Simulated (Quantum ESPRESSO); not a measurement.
# KF: density of states, PBE and LDA

Carobbiite (KF) (space group Fm3̄m, No. 225), with a = 5.344 Å. The same cell was run in Quantum ESPRESSO with PBE and LDA. Each set counts from its own valence-band top. Curves are smoothed (Gaussian, σ = 0.1 eV).

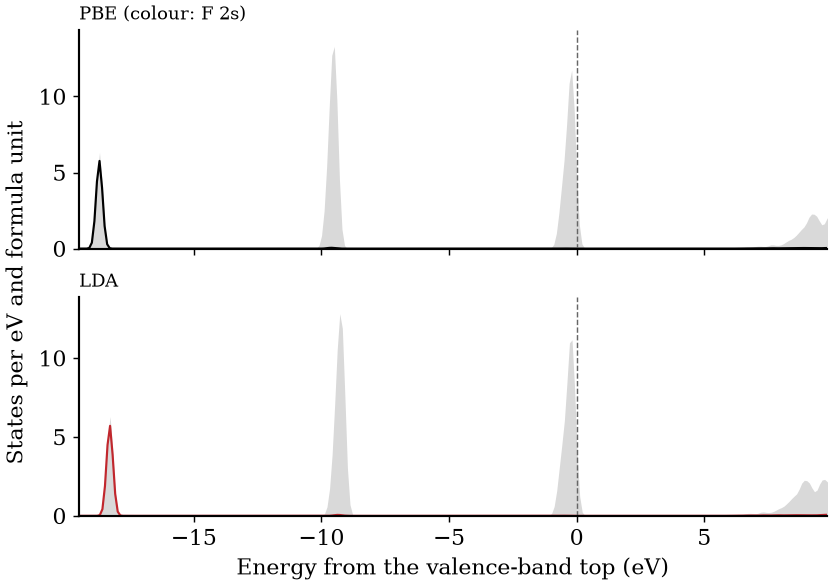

Means are taken over the group of filled bands that holds most of a shell.

| level | gap (eV) | mean energy of filled F 2s (eV) | mean energy of filled F 2p (eV) |
| --- | --- | --- | --- |
| PBE | 6.17 | −18.70 | −0.28 |
| LDA | 5.79 | −18.29 | −0.30 |

The gap is 0.38 eV wider with PBE. Counted from the valence-band top, the filled F 2s states lie at −18.29 eV on average with LDA and at −18.70 eV with PBE.

Unless a measurement is named, the values are calculated.

Measured cost of this study's runs, whether or not they are used above (KF, 2 atoms, k-mesh 10×10×10, cutoff 544.2 eV), all on 4 MPI ranks of Intel Xeon Platinum 8559C (Emerald Rapids), shared host:

| program | run | level | wall time |
| --- | --- | --- | --- |
| Quantum ESPRESSO's pw.x | SCF | PBE | 4.3 s |
| Quantum ESPRESSO's projwfc.x | projections | PBE | 1.4 s |
| Quantum ESPRESSO's pw.x | SCF | LDA | 4.1 s |
| Quantum ESPRESSO's projwfc.x | projections | LDA | 1.3 s |

Each time is that of one step. Some steps read the files of earlier runs, which need not all be listed here.

[This study's Quantum ESPRESSO runs used version 7.5.]
